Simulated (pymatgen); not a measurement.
# CH₆FN: X-ray and neutron lines compared

CH₆FN, trigonal, space group R3m (No. 160), a = 4.487 Å and c = 13.652 Å (computed by DFT). Both patterns were computed from this one structure by kinematic theory, for Cu Kα radiation (1.5418 Å) and neutrons of 2.0775 Å (nuclear scattering alone). The axis Q = 4π sin θ/λ doesn’t depend on the wavelength, so lines of the same planes stand at the same place.

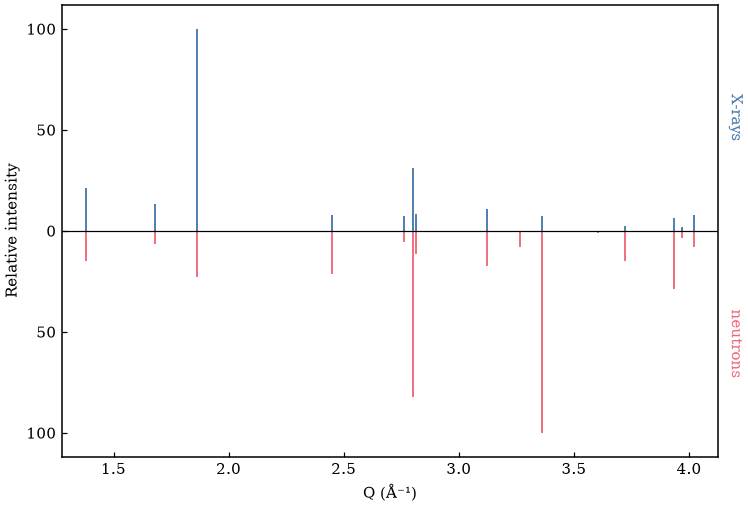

In the range that both cover, (012) (d = 3.377 Å) is the strongest line with X-rays and (202) (d = 1.869 Å) with neutrons. (202) goes from 8 % with X-rays to 100 % with neutrons. (012) goes from 100 % with X-rays to 23 % with neutrons. X-rays scatter from electrons, so F with 9 of them outweighs H with 1, and the atoms' scattering falls off towards high Q. Neutrons scatter from nuclei, without such a fall-off, and with scattering lengths that have nothing to do with the number of electrons: 5.7 fm for F, 9.4 fm for N, 6.6 fm for C and −3.7 fm for H. The negative sign of H means a phase opposite to that of the other nuclei. The X-ray pattern was computed with the atoms at rest, the neutron pattern with B factors of 1.7 to 2.2 Å². Both patterns are scaled to their strongest line in the range shown; lines under about 1 % are missing. The structure is taken as given: this run doesn't tell whether it is the form that the compound takes at room conditions.

Run times and hardware (pymatgen, H6CNF), all on 1 thread of Arm Neoverse V2, shared host:

| run | wall time |
| --- | --- |
| X-ray powder pattern | 1.3 s |
| neutron powder pattern | 1.3 s |
